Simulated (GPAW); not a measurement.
# A GW run on MgO (Fm-3m) in GPAW, with inputs changed

A base run on MgO (Fm-3m), then changed inputs.

Method: PBE and many-body steps on it, plane waves, in GPAW 26.7.0.

### 1. Starting point

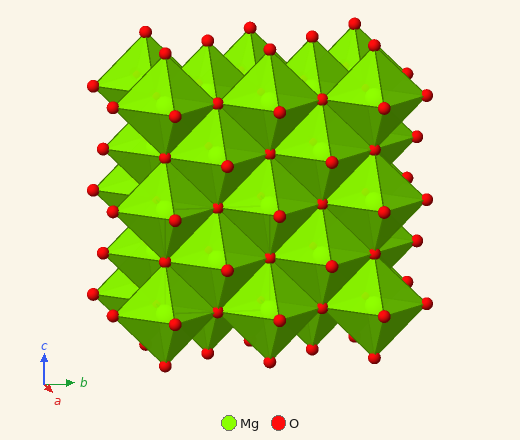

The starting structure, seen slightly off an axis (magnesium green, oxygen red). 1×2×2 cells are drawn. This picture shows the conventional cell, with its axes. Some periodic images of atoms are drawn too.

As a file:

```cif
data_structure
_symmetry_space_group_name_H-M 'P 1'
_symmetry_Int_Tables_number 1
_cell_length_a 2.9656
_cell_length_b 2.9656
_cell_length_c 2.9656
_cell_angle_alpha 60.000
_cell_angle_beta 60.000
_cell_angle_gamma 60.000
_cell_volume 18.44
loop_
_atom_site_label
_atom_site_type_symbol
_atom_site_fract_x
_atom_site_fract_y
_atom_site_fract_z
_atom_site_occupancy
Mg1 Mg 0.00000 0.00000 0.00000 1
O2 O 0.50000 0.50000 0.50000 1
```

The cell and positions are those that the Materials Project relaxed with its own functionals (PBE, PBE+U or r2SCAN), kept fixed.

### 2. Base

This step: GPAW 26.7.0; G0W0 on PBE, plane waves, PAW.

Now the one-shot GW correction: screening in the RPA, then the self-energy of the levels asked for.

run.py reads:

```python
import json
import numpy as np
from gpaw.mpi import world
from gpaw.response.g0w0 import G0W0

gw = G0W0('full.gpw',
    filename='gw',
    kpts=[0],
    bands=(6, 10),
    ecut=125,
    nbands=58,
    integrate_gamma='WS',
    ppa=True)
gw.calculate()
res = {mode: {k: v for k, v in r.items() if k != 'sigma_eskwn'}
       for mode, r in gw.all_results.items()}

if world.rank == 0:
    with open('result.json', 'w') as f:
        json.dump(res, f, default=lambda x: x.tolist())
```

The run is started by

```
mpirun -n 4 gpaw python run.py
```

Numbers of over 12 decimals in the logs are rounded to 6 here.

Output:

```text
Using integrator: PointIntegrator
FrequencyGridDescriptor(from 0.000+0.000j to 0.000+27.211j eV, 2 points)
Nonperiodic BCs:  [False False False]
Using integrator: PointIntegrator
FrequencyGridDescriptor(from 0.000+0.000j to 0.000+27.211j eV, 2 points)
Nonperiodic BCs:  [False False False]
  ___  _ _ _
 |   || | | |
 | | || | | |
 |__ ||_____|
 |___|

BZ k-points: Symmetries present (total): 48

  [... matrices ...]
216 k-points: 6 x 6 x 6 Monkhorst-Pack grid + [1/12,1/12,1/12]
16 k-points in the irreducible part of the Brillouin zone
       k-points in crystal coordinates                weights
   0:     0.00000000    0.00000000    0.00000000          1/216
   1:     0.16666667    0.16666667    0.00000000          6/216
   2:     0.16666667    0.16666667    0.16666667          8/216
   3:     0.33333333    0.16666667    0.16666667         12/216
   4:     0.33333333    0.33333333   -0.33333333         12/216
   5:     0.33333333    0.33333333    0.00000000          6/216
   6:     0.33333333    0.33333333    0.16666667         24/216
   7:     0.33333333    0.33333333    0.33333333          8/216
   8:     0.50000000    0.33333333   -0.33333333         24/216
   9:     0.50000000    0.33333333   -0.16666667         12/216
          ...
  15:     0.50000000    0.50000000    0.50000000          4/216

Distributing spins, k-points and bands (1 x 1 x 4) over 4 processes
Number of blocks: 1

Quasi particle states:
k-points (IBZ indices): [0]
Band range: (6, 10)
  [... matrices ...]
Computational parameters:
Plane wave cut-off: 125 eV
Number of bands: 58
Coulomb cutoff: None
Broadening: 0.1 eV

fxc modes: GW
Kernel: RPA
Using Godby-Needs plasmon-pole approximation:
  Fitting energy: i*E0, E0 = 1.000 Hartree
Summing all q:

Calculating screened Coulomb potential
No Coulomb truncation
FrequencyGridDescriptor(from 0.000+0.000j to 0.000+27.211j eV, 2 points)
Removing empty qpoint cache files...

Calculating chi0 body with:
    Ground state adapter containing:
    Number of spins: 1
    Number of kpoints: 216
    Number of irreducible kpoints: 16
    Number of completely occupied states: 8
    Number of partially occupied states: 8
    Occupied states memory: 0.7119140625 M / cpu

    Linear response parametrization:
    q_c: [1.3877787807814457e-17, 1.3877787807814457e-17, 1.3877787807814457e-17]
    Number of frequency points: 2
    Planewave cutoff: 125.0
    Number of bands: 58
    Number of planewaves: 59
    Broadening (eta): 1e-06
    comm.size: 4
    kncomm.size: 4
    blockcomm.size: 1

    Memory estimate of potentially large arrays:
        chi0_wGG: 0.106232 M / cpu
Integrating chi0 body.

Symmetries of q_c:
    Direct symmetries (Uq -> q): 48
    Indirect symmetries (TUq -> q): 0
In total 48 allowed symmetries.

  [... matrices ...]
16 groups of equivalent kpoints. 92.592593% reduction.

Integral kind: response function
Integrating chi0 head and wings.

Symmetries of q_c:
    Direct symmetries (Uq -> q): 48
    Indirect symmetries (TUq -> q): 0
In total 48 allowed symmetries.

  [... matrices ...]
16 groups of equivalent kpoints. 92.592593% reduction.

Integral kind: response function wings

Calculating chi0 body with:
    Ground state adapter containing:
    Number of spins: 1
    Number of kpoints: 216
    Number of irreducible kpoints: 16
    Number of completely occupied states: 8
    Number of partially occupied states: 8
[... the further q-points ...]

Results:
f:      Occupation numbers
eps:     KS-eigenvalues [eV]
vxc:     KS vxc [eV]
exx:     Exact exchange [eV]
sigma:   Self-energies [eV]
dsigma:  Self-energy derivatives
Z:       Renormalization factors
qp:      QP-energies [eV]

k-point 0 (0): (0.000, 0.000, 0.000)                GW
band       f     eps     vxc     exx   sigma  dsigma       Z      qp
                                                                   GW
   6   1.000   5.013 -20.987 -26.452   3.999  -0.244   0.804   3.835
   7   1.000   5.013 -20.987 -26.452   4.000  -0.244   0.804   3.835
   8   0.000   9.899 -14.832 -10.105  -3.360  -0.170   0.855  11.067
   9   0.000  20.915  -9.613  -3.706  -4.477  -0.156   0.865  22.152
```

The job ended after 18 s (4 MPI ranks of Intel Xeon 6975P-C (Granite Rapids), shared host; peak memory 1.1 GiB).

Numbers from this step:

```
G0W0 gap on the points computed              : 7.232 eV
least direct G0W0 gap on the computed points : 7.232 eV
Z at the valence top                         : 0.8038
Z at the conduction bottom                   : 0.8546
starting gap on the mesh                     : 4.886 eV
k of the valence top                         : 0, 0, 0
k of the conduction bottom                   : 0, 0, 0
```

The gap on the mesh goes from 4.89 eV to 7.23 eV, a correction of +2.35 eV.

### 3. Low response cutoff

Edit run.py of step 2 so:

```diff
@@ -9,3 +9,3 @@
     bands=(6, 10),
-    ecut=125,
+    ecut=20,
     nbands=58,
```

The run is started by

```
mpirun -n 4 gpaw python run.py
```

Output:

```text
Using integrator: PointIntegrator
FrequencyGridDescriptor(from 0.000+0.000j to 0.000+27.211j eV, 2 points)
Nonperiodic BCs:  [False False False]
Using integrator: PointIntegrator
FrequencyGridDescriptor(from 0.000+0.000j to 0.000+27.211j eV, 2 points)
Nonperiodic BCs:  [False False False]
  ___  _ _ _
 |   || | | |
 | | || | | |
 |__ ||_____|
 |___|

BZ k-points: Symmetries present (total): 48

  [... matrices ...]
216 k-points: 6 x 6 x 6 Monkhorst-Pack grid + [1/12,1/12,1/12]
16 k-points in the irreducible part of the Brillouin zone
       k-points in crystal coordinates                weights
   0:     0.00000000    0.00000000    0.00000000          1/216
   1:     0.16666667    0.16666667    0.00000000          6/216
   2:     0.16666667    0.16666667    0.16666667          8/216
[...]
9:     0.50000000    0.33333333   -0.16666667         12/216
          ...
  15:     0.50000000    0.50000000    0.50000000          4/216

Distributing spins, k-points and bands (1 x 1 x 4) over 4 processes
Number of blocks: 1

Quasi particle states:
k-points (IBZ indices): [0]
Band range: (6, 10)
  [... matrices ...]
Computational parameters:
Plane wave cut-off: 20 eV
Number of bands: 58
Coulomb cutoff: None
Broadening: 0.1 eV

fxc modes: GW
Kernel: RPA
Using Godby-Needs plasmon-pole approximation:
  Fitting energy: i*E0, E0 = 1.000 Hartree
Summing all q:

Calculating screened Coulomb potential
No Coulomb truncation
FrequencyGridDescriptor(from 0.000+0.000j to 0.000+27.211j eV, 2 points)
Removing empty qpoint cache files...

Calculating chi0 body with:
    Ground state adapter containing:
    Number of spins: 1
    Number of kpoints: 216
    Number of irreducible kpoints: 16
    Number of completely occupied states: 8
    Number of partially occupied states: 8
    Occupied states memory: 0.7119140625 M / cpu

    Linear response parametrization:
    q_c: [1.3877787807814457e-17, 1.3877787807814457e-17, 1.3877787807814457e-17]
    Number of frequency points: 2
    Planewave cutoff: 20.0
    Number of bands: 58
    Number of planewaves: 1
    Broadening (eta): 1e-06
    comm.size: 4
    kncomm.size: 4
    blockcomm.size: 1

    Memory estimate of potentially large arrays:
        chi0_wGG: 3.0517578125e-05 M / cpu
Integrating chi0 body.

Symmetries of q_c:
    Direct symmetries (Uq -> q): 48
    Indirect symmetries (TUq -> q): 0
In total 48 allowed symmetries.

  [... matrices ...]
16 groups of equivalent kpoints. 92.592593% reduction.

Integral kind: response function
Integrating chi0 head and wings.

Symmetries of q_c:
    Direct symmetries (Uq -> q): 48
    Indirect symmetries (TUq -> q): 0
In total 48 allowed symmetries.

  [... matrices ...]
16 groups of equivalent kpoints. 92.592593% reduction.

Integral kind: response function wings

Calculating chi0 body with:
    Ground state adapter containing:
    Number of spins: 1
    Number of kpoints: 216
    Number of irreducible kpoints: 16
    Number of completely occupied states: 8
    Number of partially occupied states: 8
[... the further q-points ...]

Results:
f:      Occupation numbers
eps:     KS-eigenvalues [eV]
vxc:     KS vxc [eV]
exx:     Exact exchange [eV]
sigma:   Self-energies [eV]
dsigma:  Self-energy derivatives
Z:       Renormalization factors
qp:      QP-energies [eV]

k-point 0 (0): (0.000, 0.000, 0.000)                GW
band       f     eps     vxc     exx   sigma  dsigma       Z      qp
                                                                   GW
   6   1.000   5.013 -20.987 -26.452   3.583  -0.182   0.846   3.420
   7   1.000   5.013 -20.987 -26.452   3.583  -0.182   0.846   3.420
   8   0.000   9.899 -14.832 -10.105  -3.486  -0.151   0.868  10.977
   9   0.000  20.915  -9.613  -3.706  -4.282  -0.160   0.862  22.315
```

Elapsed: 16 s, on 4 MPI ranks; peak memory 1.1 GiB.

This step gave:

```
G0W0 gap on the points computed              : 7.557 eV
least direct G0W0 gap on the computed points : 7.557 eV
Z at the valence top                         : 0.8463
Z at the conduction bottom                   : 0.8685
starting gap on the mesh                     : 4.886 eV
k of the valence top                         : 0, 0, 0
k of the conduction bottom                   : 0, 0, 0
```

### 4. Fewer bands

Edit run.py of step 3 so:

```diff
@@ -9,4 +9,4 @@
     bands=(6, 10),
-    ecut=20,
-    nbands=58,
+    ecut=125,
+    nbands=18,
     integrate_gamma='WS',
```

The run is started by

```
mpirun -n 4 gpaw python run.py
```

Output:

```text
Using integrator: PointIntegrator
FrequencyGridDescriptor(from 0.000+0.000j to 0.000+27.211j eV, 2 points)
Nonperiodic BCs:  [False False False]
Using integrator: PointIntegrator
FrequencyGridDescriptor(from 0.000+0.000j to 0.000+27.211j eV, 2 points)
Nonperiodic BCs:  [False False False]
  ___  _ _ _
 |   || | | |
 | | || | | |
 |__ ||_____|
 |___|

BZ k-points: Symmetries present (total): 48

  [... matrices ...]
216 k-points: 6 x 6 x 6 Monkhorst-Pack grid + [1/12,1/12,1/12]
16 k-points in the irreducible part of the Brillouin zone
       k-points in crystal coordinates                weights
   0:     0.00000000    0.00000000    0.00000000          1/216
   1:     0.16666667    0.16666667    0.00000000          6/216
   2:     0.16666667    0.16666667    0.16666667          8/216
[...]
9:     0.50000000    0.33333333   -0.16666667         12/216
          ...
  15:     0.50000000    0.50000000    0.50000000          4/216

Distributing spins, k-points and bands (1 x 1 x 4) over 4 processes
Number of blocks: 1

Quasi particle states:
k-points (IBZ indices): [0]
Band range: (6, 10)
  [... matrices ...]
Computational parameters:
Plane wave cut-off: 125 eV
Number of bands: 18
Coulomb cutoff: None
Broadening: 0.1 eV

fxc modes: GW
Kernel: RPA
Using Godby-Needs plasmon-pole approximation:
  Fitting energy: i*E0, E0 = 1.000 Hartree
Summing all q:

Calculating screened Coulomb potential
No Coulomb truncation
FrequencyGridDescriptor(from 0.000+0.000j to 0.000+27.211j eV, 2 points)
Removing empty qpoint cache files...

Calculating chi0 body with:
    Ground state adapter containing:
    Number of spins: 1
    Number of kpoints: 216
    Number of irreducible kpoints: 16
    Number of completely occupied states: 8
    Number of partially occupied states: 8
    Occupied states memory: 0.7119140625 M / cpu

    Linear response parametrization:
    q_c: [1.3877787807814457e-17, 1.3877787807814457e-17, 1.3877787807814457e-17]
    Number of frequency points: 2
    Planewave cutoff: 125.0
    Number of bands: 18
    Number of planewaves: 59
    Broadening (eta): 1e-06
    comm.size: 4
    kncomm.size: 4
    blockcomm.size: 1

    Memory estimate of potentially large arrays:
        chi0_wGG: 0.106232 M / cpu
Integrating chi0 body.

Symmetries of q_c:
    Direct symmetries (Uq -> q): 48
    Indirect symmetries (TUq -> q): 0
In total 48 allowed symmetries.

  [... matrices ...]
16 groups of equivalent kpoints. 92.592593% reduction.

Integral kind: response function
Integrating chi0 head and wings.

Symmetries of q_c:
    Direct symmetries (Uq -> q): 48
    Indirect symmetries (TUq -> q): 0
In total 48 allowed symmetries.

  [... matrices ...]
16 groups of equivalent kpoints. 92.592593% reduction.

Integral kind: response function wings

Calculating chi0 body with:
    Ground state adapter containing:
    Number of spins: 1
    Number of kpoints: 216
    Number of irreducible kpoints: 16
    Number of completely occupied states: 8
    Number of partially occupied states: 8
[... the further q-points ...]

Results:
f:      Occupation numbers
eps:     KS-eigenvalues [eV]
vxc:     KS vxc [eV]
exx:     Exact exchange [eV]
sigma:   Self-energies [eV]
dsigma:  Self-energy derivatives
Z:       Renormalization factors
qp:      QP-energies [eV]

k-point 0 (0): (0.000, 0.000, 0.000)                GW
band       f     eps     vxc     exx   sigma  dsigma       Z      qp
                                                                   GW
   6   1.000   5.013 -20.987 -26.452   4.657  -0.243   0.804   4.363
   7   1.000   5.013 -20.987 -26.452   4.657  -0.243   0.804   4.363
   8   0.000   9.899 -14.832 -10.105  -2.719  -0.168   0.856  11.618
   9   0.000  20.915  -9.613  -3.706  -3.476  -0.157   0.865  23.017
```

It took 9.2 s on 4 MPI ranks; peak memory 0.91 GiB; 36 s of CPU time.

This step gave:

* G0W0 gap on the points computed: 7.255 eV
* least direct G0W0 gap on the computed points: 7.255 eV
* Z at the valence top: 0.8045
* Z at the conduction bottom: 0.8562
* starting gap on the mesh: 4.886 eV
* k of the valence top: 0, 0, 0
* k of the conduction bottom: 0, 0, 0

### 5. Fit frequency of the plasmon pole

Edit run.py of step 4 so:

```diff
@@ -10,5 +10,6 @@
     ecut=125,
-    nbands=18,
+    nbands=58,
     integrate_gamma='WS',
-    ppa=True)
+    ppa=True,
+    E0=50.0)
 gw.calculate()
```

The run is started by

```
mpirun -n 4 gpaw python run.py
```

Output:

```text
Using integrator: PointIntegrator
FrequencyGridDescriptor(from 0.000+0.000j to 0.000+50.000j eV, 2 points)
Nonperiodic BCs:  [False False False]
Using integrator: PointIntegrator
FrequencyGridDescriptor(from 0.000+0.000j to 0.000+50.000j eV, 2 points)
Nonperiodic BCs:  [False False False]
  ___  _ _ _
 |   || | | |
 | | || | | |
 |__ ||_____|
 |___|

BZ k-points: Symmetries present (total): 48

  [... matrices ...]
216 k-points: 6 x 6 x 6 Monkhorst-Pack grid + [1/12,1/12,1/12]
16 k-points in the irreducible part of the Brillouin zone
[...]
Results:
f:      Occupation numbers
eps:     KS-eigenvalues [eV]
vxc:     KS vxc [eV]
exx:     Exact exchange [eV]
sigma:   Self-energies [eV]
dsigma:  Self-energy derivatives
Z:       Renormalization factors
qp:      QP-energies [eV]

k-point 0 (0): (0.000, 0.000, 0.000)                GW
band       f     eps     vxc     exx   sigma  dsigma       Z      qp
                                                                   GW
   6   1.000   5.013 -20.987 -26.452   3.947  -0.225   0.816   3.774
   7   1.000   5.013 -20.987 -26.452   3.947  -0.225   0.816   3.774
   8   0.000   9.899 -14.832 -10.105  -3.427  -0.156   0.865  11.024
   9   0.000  20.915  -9.613  -3.706  -4.536  -0.139   0.878  22.118
```

Wall time 18 s (4 MPI ranks); peak memory 0.91 GiB.

Numbers from this step:

| Item | Value |
| --- | --- |
| G0W0 gap on the points computed | 7.250 eV |
| least direct G0W0 gap on the computed points | 7.250 eV |
| starting gap on the mesh | 4.886 eV |
| k of the valence top | 0, 0, 0 |
| k of the conduction bottom | 0, 0, 0 |

Against G0W0 in GPAW (6×6×6 mesh, 58 bands, screening to 125 eV, Godby-Needs plasmon pole), the gap moves by +0.018 eV.

(Part 1 of 2 ends here.)

[Paths, hosts, dates, memory and timing lines, banners, echoed tables and standing remarks are left out of the program output.]

[Logs are printed without paths, hosts, clocks, repeated set-up lines and the standing remarks that a program may print on its own settings, such as how far it seeks lower states.]

[Runs of the session that timed out or met a known fault of the program may be left out.]

[Hosts, paths, dates, database ids (printed as entryN), source tags and the programs' standing remarks are cut or masked in the printed files.]
